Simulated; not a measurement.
## Single-point calculation, with input and output: Rb2Pt (part 1 of 2)

The run: single-point calculation of Rb2Pt (slab, 3 atoms in the cell). Method and program: DFT PBE, scalar-relativistic, plane waves, PAW, spin-polarised.

The structure derives from an entry of the Crystallography Open Database. It belongs to a series of runs on one base structure; here: Pt at a top Rb site. Figures and captions count atoms from 1; the log counts them from 0 in places.

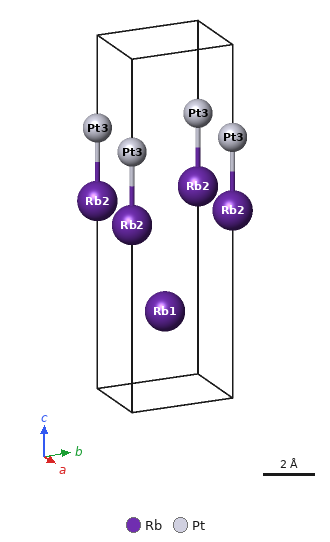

Figure 1. The input geometry (ball-and-stick view of the cell of the calculation, with the vacuum cut short, seen slightly off an axis; atoms are numbered from 1 in the order of the input).

Input:
```yaml
crystal:
  lattice:
    - [4.86013457, 0.0, 0.0]
    - [-1.62004486, 4.58217881, 0.0]
    - [0.0, 0.0, 24.5282834651]
  atoms:
    - { symbol: Rb, position: [0.4999999998, 0.5000000002, 0.3465387218] }
    - { symbol: Rb, position: [0.0, 0.0, 0.5191125558] }
    - { symbol: Pt, position: [0.0, 0.0, 0.6383956828], spin: 0.94 }
basis:
  ecutwfc: 420.0
  fft_grid_basis: typed
kpoints:
  mp_grid: { grid: [16, 16, 1] }
hamiltonian:
  xc: pbe
scf:
  occupations: { method: gaussian, width: 0.1 }
output:
  forces: true
  eigenvalues: true
  populations: true
  band_densities:
    - { e_range: [-2.0, -1.0] }
    - { e_range: [-1.0, -0.5] }
    - { e_range: [-0.5, -0.25] }
    - { e_range: [-0.25, 0.0] }
    - { e_range: [0.0, 0.25] }
    - { e_range: [0.25, 0.5] }
    - { e_range: [0.5, 1.0] }
    - { e_range: [1.0, 1.5] }
  band_residual_tolerance: 1.0e-05
  write_potential: true
  elf: true
  write_density: true
  volumetric_format: npy
efield:
  axis: 3
  dipole_correction: true
  ramp_width: 0.04
magnetization:
  spin_polarized: true
checkpoint:
  read: start.run
  write: ck
  compress: false
  write_wavefunctions: false
  write_every: 100000
```

Launch command:
```bash
dft run input.yaml --threads 1 --pin off --max-ram 2211MiB --backend cpu --events-out ev --progress --plain --runs-dir out
```

Output:
```
Warning: checkpoint.read: spin seed differs: saved d87af832a4bf…, current cbc430b2c4b7…; the loaded state replaces the seed-built initial guess (but the starting_ns of a DFT+U solve that opens without the state's occupation matrices), so the run may converge into the producing seed's basin, or, where the symmetry group that follows from this deck's starting moments and starting_ns does not hold the saved magnetisation, lose that magnetisation at its first build. Where atoms have moved since the state was saved, this difference can also decide whether moments are moved with them. A self-consistent run of this deck without the state starts from its starting moments and, under a DFT+U term, its starting_ns
Engine: dft, aarch64-unknown-linux-gnu
Pseudopotentials: kind: paw
Pseudopotential: Rb, paw, valence charge 9, recommended cutoff 420 eV (normal), Rb.paw
Pseudopotential: Pt, paw, valence charge 18, recommended cutoff 420 eV (normal), Pt.paw
Functional definition: PBE
  parameter kappa = 0.804
  parameter beta = 0.06672455060314922
  exchange = pbe_x(kappa = kappa, mu = beta*pi^2/3)
  correlation = pbe_c(beta = beta)
Crystal: 3 atoms, lattice volume = 546.245 Å³
Basis set: ecut = 420 eV, 10665 PW (Γ), exchange–correlation on 72×72×360 points (8 copies of the dense FFT grid, shifted against one another)
Bands: 23, of which v1, the nominal top of the filled ones, is band 18 counted from 1 (17 counted from 0)
Symmetry: 4 space group operations
k-points: 73 of 256
Non-local potential: Rb, projectors of the file, l = 0: 3, l = 1: 2, l = 2: 2
Non-local potential: Pt, projectors of the file, l = 0: 3, l = 1: 2, l = 2: 2, l = 3: 1
PAW form: soft (Blöchl's): semilocal exchange-correlation on the pseudo side does not see the compensation charge
PAW one-centre angular grid: Rb, 110 points (default); XC on 64 Gauss nodes
PAW one-centre angular grid: Pt, 590 points (default); XC on 64 Gauss nodes
Initial density: read from a saved state, or passed on in memory by an earlier SCF of this step, an earlier step, the calling program or the single point that the run made first
Starting moments: Σ|m| = 0.94 μB on 1 of 3 sites; this step starts from the density that it was given
Initial wavefunctions: pseudopotential atomic-orbital guess
Functional: x = pbe(κ = 0.804, μ = 0.2195149727645171), c = pbe(β = 0.06672455060314922)
iter 1 solved again at ethr=2.96e-6 eV; its pass at ethr=3.10e-3 eV (dr2=1.06e-3 eV) is discarded
SCF iter   1: F=—  HF=-19053.589716 eV  |F-HF|=—  |Δ(HF+E_count)|=         —  Δρ=1.45e-4 (↑4.23e-5 ↓1.45e-4)  dr2=2.03e-3  dr2_m=2.09e-5  M=1.122 μB ∫|m|=1.181 μB  β_m=1.20  ethr=2.96e-6  p=-0.452 e·Å  D=-1.50e-1 V/Å  ΔV_dip=3.67 eV  dr2_dipole=8.54e-4  V_vac-E_F(+/−)=5.83/2.15 eV  ⟨swp⟩=4.1  Hψ=30063  notcnv=0
efield: sawtooth ramp at fractional position 0.9800 (handed on by an earlier solve), width 0.0400; the density the first Hamiltonian is built on has a dipole p = -0.452 e·Å; the dipole correction subtracts the counter field D = -1.50e-1 V/Å, which shifts the + side's vacuum level by +3.67 eV against the − side's; the planar-averaged density in the ramp window peaks in size at 1.7e-6 e/Å³
eigensolver tolerance schedule calibrated: the retry pair's looser diagonalisation under-reported the residual by θ = 0.47 (0.16/decade); ethr = c·dr2/N_el runs at the constant in force after the calibration composes with the one it found (an armed cap, an earlier calibration), c = 4.1e-2
preconditioner: auto → LDOS  [metal: Δε(μ)=0.002 eV  Ē_g=2.055 eV  σ=0.100 eV  W_gap=0.01  n_scr=58 (ndim 8)  ℏωp=5.5 eV  f_vac=0.542  D(μ)=5.63/eV (n_scr^D=10)]
spin=Collinear: LDOS preconditioning applied to the charge; magnetization (m = ρ↑ − ρ↓) channel mixes plain (no charge-response kernel on spin).
SCF iter   2: F=—  HF=-19053.589682 eV  |F-HF|=—  |Δ(HF+E_count)|=   3.45e-5  Δρ=9.93e-5 (↑7.48e-5 ↓9.93e-5)  dr2=1.48e-3  dr2_m=1.39e-6  M=1.123 μB ∫|m|=1.183 μB  β_m=0.45  ethr=2.28e-6  p=-0.452 e·Å  D=-1.50e-1 V/Å  ΔV_dip=3.67 eV  dr2_dipole=5.88e-4  V_vac-E_F(+/−)=5.82/2.15 eV  ⟨swp⟩=1.0  Hψ=3358  notcnv=0
density mixer auto → msr1: a metal under ldos (density of states about μ 1.85 of a free-electron gas's, 58 screened modes)
SCF iter   3: F=—  HF=-19053.589528 eV  |F-HF|=—  |Δ(HF+E_count)|=   1.54e-4  Δρ=1.41e-4 (↑1.41e-4 ↓8.04e-5)  dr2=2.38e-4  dr2_m=5.31e-5  M=1.120 μB ∫|m|=1.182 μB  β_m=0.59  ethr=1.66e-6  p=-0.451 e·Å  D=-1.49e-1 V/Å  ΔV_dip=3.66 eV  dr2_dipole=7.59e-5  V_vac-E_F(+/−)=5.82/2.16 eV  ⟨swp⟩=1.4  Hψ=3436  notcnv=0
SCF iter   4: F=—  HF=-19053.589728 eV  |F-HF|=—  |Δ(HF+E_count)|=   2.01e-4  Δρ=1.19e-4 (↑4.97e-5 ↓1.19e-4)  dr2=1.12e-4  dr2_m=3.50e-5  M=1.113 μB ∫|m|=1.174 μB  β_m=0.79  ethr=2.68e-7  p=-0.451 e·Å  D=-1.49e-1 V/Å  ΔV_dip=3.66 eV  dr2_dipole=4.14e-5  V_vac-E_F(+/−)=5.82/2.16 eV  ⟨swp⟩=2.0  Hψ=4153  notcnv=0
SCF iter   5: F=—  HF=-19053.589766 eV  |F-HF|=—  |Δ(HF+E_count)|=   3.72e-5  Δρ=7.91e-5 (↑1.41e-5 ↓7.91e-5)  dr2=8.56e-5  dr2_m=8.68e-6  M=1.111 μB ∫|m|=1.171 μB  β_m=0.90  ethr=1.26e-7  p=-0.451 e·Å  D=-1.49e-1 V/Å  ΔV_dip=3.66 eV  dr2_dipole=3.11e-5  V_vac-E_F(+/−)=5.83/2.16 eV  ⟨swp⟩=2.1  Hψ=4352  notcnv=0
SCF iter   6: F=—  HF=-19053.589767 eV  |F-HF|=—  |Δ(HF+E_count)|=   1.59e-6  Δρ=4.21e-5 (↑1.23e-5 ↓4.21e-5)  dr2=4.13e-5  dr2_m=1.56e-6  M=1.111 μB ∫|m|=1.171 μB  β_m=0.79  ethr=9.65e-8  p=-0.451 e·Å  D=-1.49e-1 V/Å  ΔV_dip=3.67 eV  dr2_dipole=1.05e-5  V_vac-E_F(+/−)=5.83/2.16 eV  ⟨swp⟩=2.2  Hψ=5320  notcnv=0
SCF iter   7: F=—  HF=-19053.589764 eV  |F-HF|=—  |Δ(HF+E_count)|=   3.07e-6  Δρ=5.26e-6 (↑5.02e-6 ↓5.26e-6)  dr2=4.49e-7  dr2_m=7.55e-8  M=1.112 μB ∫|m|=1.172 μB  β_m=0.79  ethr=4.65e-8  p=-0.451 e·Å  D=-1.49e-1 V/Å  ΔV_dip=3.67 eV  dr2_dipole=1.81e-8  V_vac-E_F(+/−)=5.82/2.16 eV  ⟨swp⟩=2.0  Hψ=4169  notcnv=0
SCF iter   8: F=—  HF=-19053.589765 eV  |F-HF|=—  |Δ(HF+E_count)|=   1.28e-6  Δρ=3.07e-6 (↑1.88e-6 ↓3.07e-6)  dr2=1.12e-7  dr2_m=1.65e-8  M=1.112 μB ∫|m|=1.172 μB  β_m=0.76  ethr=5.06e-10  p=-0.451 e·Å  D=-1.49e-1 V/Å  ΔV_dip=3.67 eV  dr2_dipole=7.48e-9  V_vac-E_F(+/−)=5.82/2.16 eV  ⟨swp⟩=2.1  Hψ=5969  notcnv=0
SCF iter   9: F=-19053.589765 eV  HF=-19053.589765 eV  |F-HF|=1.66e-8  |Δ(HF+E_count)|=   7.30e-8  Δρ=8.70e-7 (↑5.51e-7 ↓8.70e-7)  dr2=1.78e-8  dr2_m=7.70e-10  M=1.112 μB ∫|m|=1.172 μB  ethr=1.13e-10  p=-0.451 e·Å  D=-1.49e-1 V/Å  ΔV_dip=3.67 eV  dr2_dipole=1.15e-12  V_vac-E_F(+/−)=5.82/2.16 eV  ⟨swp⟩=19.8  Hψ=28616  notcnv=0
SCF 1 converged in 9 iterations: F = -19053.589765 eV  dr2 = 1.78e-8
  greatest PAW one-centre occupation: 1.000 electrons in one spin orbital (limit 2), on the Pt atom at site 2 (counted from 0), in its partial waves of l = 0
Symmetry: 2 space group operations
k-points: 130 of 256
Initial wavefunctions: those read from a saved state, or passed on in memory by an earlier step or the calling program
iter 1 solved again at ethr=4.95e-11 eV; its pass at ethr=2.78e-6 eV (dr2=1.78e-8 eV) is discarded
```

The run behind this (3 atoms in its input) took 9.5 min of wall time on one thread of Arm Neoverse V2, with a peak memory of 2 GiB. The host was shared with other jobs. The program was a development build.
